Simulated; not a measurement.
# How the lattice of La₃Al takes up heat

La₃Al (space group Pm3̄m, No. 221), with a = 4.884 Å. The phonons behind the curve were computed with PBEsol by linear response on a 2 × 2 × 2 mesh of wavevectors, at the computed lattice constants.

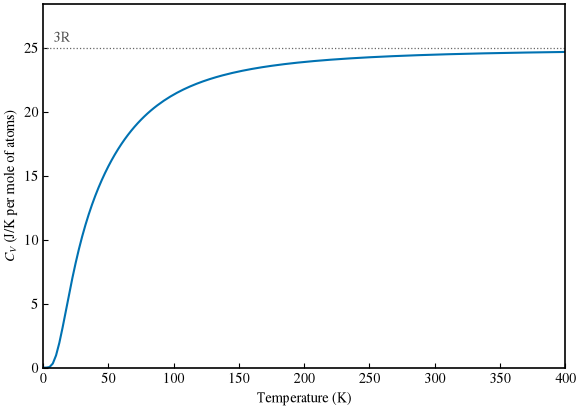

At 300 K the heat capacity is 24.5 J/K per mole of atoms, 98 % of the classical 3R = 24.9. Half of 3R is reached at 37 K and 90 % at 125 K. The highest phonon frequency is 189 cm⁻¹, which corresponds to 273 K: far below that temperature the stiffest modes are hardly excited. The calculation is harmonic and at constant volume, so a measured heat capacity at constant pressure lies somewhat higher at high temperature.

The run says nothing on whether this crystal structure is the stable one.

Measured cost: 4.9 min on 2 threads of Intel Xeon Platinum 8488C (Sapphire Rapids), shared host (DFPT phonons, PBEsol, La3Al, 4 atoms, k-mesh 8×8×8, cutoff 420 eV, q-mesh 2×2×2).
